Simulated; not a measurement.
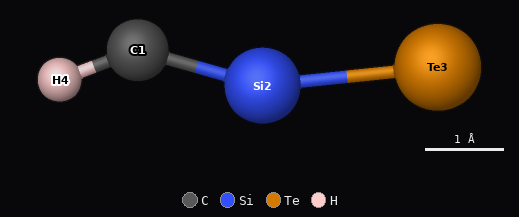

**Figure 1.** The structure (ball-and-stick view, seen on its broad side; atoms are numbered from 1 in the order of the input). Bond lengths as drawn: C–H 1.08 Å, C–Si 1.68 Å and Si–Te 2.28 Å.

## Single-point calculation of CHSiTe

- system: CHSiTe, multiplicity 2, SMILES C#[Si][Te]
- method: UKS PBE-D4/def2-TZVPP

The geometry is a minimum found at another level. The geometry comes from this level: PBE0-D4/def2-TZVP.

## Input file
```yaml
crystal:
  periodic: [false, false, false]
  atoms:
    - {symbol: C, position_ang: [-0.140148, 0.951337, -0.634731]}
    - {symbol: Si, position_ang: [-0.009400, -0.436598, 0.298758]}
    - {symbol: Te, position_ang: [0.994481, -2.173139, 1.382154]}
    - {symbol: H, position_ang: [-0.844923, 1.658400, -1.046182]}
basis:
  gaussian: {orbitals: def2-TZVPP}
magnetization: {spin_polarized: true, initial_magnetization: 1}
hamiltonian: {xc: pbe, dispersion: d4}
```

Command:
```bash
dft run in.yaml --threads 2 --pin off --events-out ev --progress --plain --max-ram 4352MiB
```

## The program's output
```
Functional definition: PBE
  name "PBE"
  cite "Perdew, Burke & Ernzerhof, Phys. Rev. Lett. 77, 3865 (1996) doi:10.1103/PhysRevLett.77.3865"
  parent pbe
  parameter kappa = 0.804
  parameter beta = 0.06672455060314922
  exchange = pbe_x(kappa = kappa, mu = beta*pi^2/3)
  correlation = pbe_c(beta = beta)
913 factors; their error is unknown
mean field evaluation 1: about -16190.8862 eV, gradient 6.4e1 eV
mean field evaluation 2: about -15966.3865 eV, gradient 1.2e2 eV
mean field evaluation 4: about -16210.3805 eV, gradient 3.0e1 eV
mean field evaluation 8: about -16216.4333 eV, gradient 6.8e-1 eV
mean field evaluation 16: about -16216.2958 eV, gradient 5.9e-3 eV
mean field evaluation 32: about -16215.8133 eV, gradient 5.1e0 eV
mean field -16216.29577491 eV, -595.9378779280 hartree, gradient 6.6e-6 eV, S^2 0.764916; 5 other end points of the search recorded, 0 dependent functions left out
reference -16216.29580678 eV, -595.9378790990 hartree; 23, 22 occupied and 114, 115 virtual orbitals, 913 factors
Total energy: -16216.40678484 eV, -595.9419574675 hartree
```

## Key numbers

| quantity | value |
| --- | --- |
| outcome | converged |
| total energy | −16216.4068 eV |
| mean-field energy | −16216.2958 eV |
| dispersion energy | −0.1110 eV |
| ⟨S²⟩ | 0.765 |
| SCF solution under orbital rotations | stable |
| hardware | 2 threads of Intel Xeon, 11 GiB of memory available, shared host |
| wall time | 5.5 s (CPU time 10 s) |
| peak memory | 0.29 GiB |
